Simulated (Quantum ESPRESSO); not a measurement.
# RbCaH₃: zone-centre modes as displacements

RbCaH₃, cubic, space group Pm3̄m (No. 221), with a = 4.397 Å. Drawn are three of the zone-centre modes. The arrows give direction and relative size of each atom's displacement. Modes computed with LDA in Quantum ESPRESSO, at the computed lattice constants.

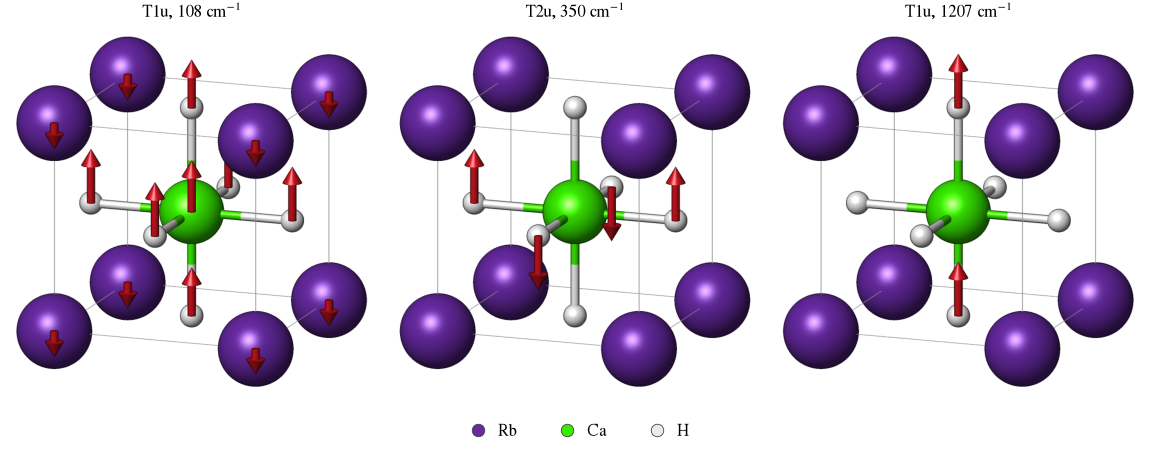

The T1u mode at 108 cm⁻¹ is threefold, so the motion can also point elsewhere; in it Ca has 62 % of the kinetic energy. It absorbs infrared light. The T2u mode at 350 cm⁻¹ is threefold, so the motion can also point elsewhere; in it the Rb atom and the Ca atom stay at rest and the H atoms move. It absorbs no infrared light. The T1u mode at 1207 cm⁻¹ is threefold, so the motion can also point elsewhere; in it H has 98 % of the kinetic energy. The electric field that a polar vibration sets up near the zone centre splits off a longitudinal mode at a higher frequency, which isn't drawn here.

Measured cost of this study's runs, whether or not they are used above (LDA, RbCaH3, 5 atoms, k-mesh 6×6×6, cutoff 81 Ry), on shared hosts:

| program | run | hardware | wall time |
| --- | --- | --- | --- |
| Quantum ESPRESSO's pw.x | SCF | 4 MPI ranks of Intel Xeon at 2.70GHz | 17 s |
| Quantum ESPRESSO's ph.x | phonons by linear response | 4 MPI ranks of Intel Xeon at 2.70GHz | 8.9 min |
| Quantum ESPRESSO's dynmat.x | zone-centre modes, IR and Raman | 1 thread of Intel Xeon at 2.70GHz | 0.75 s |

Each time is that of one step. Some steps read the files of earlier runs, which need not all be listed here.

[This study's Quantum ESPRESSO runs used version 7.5.]
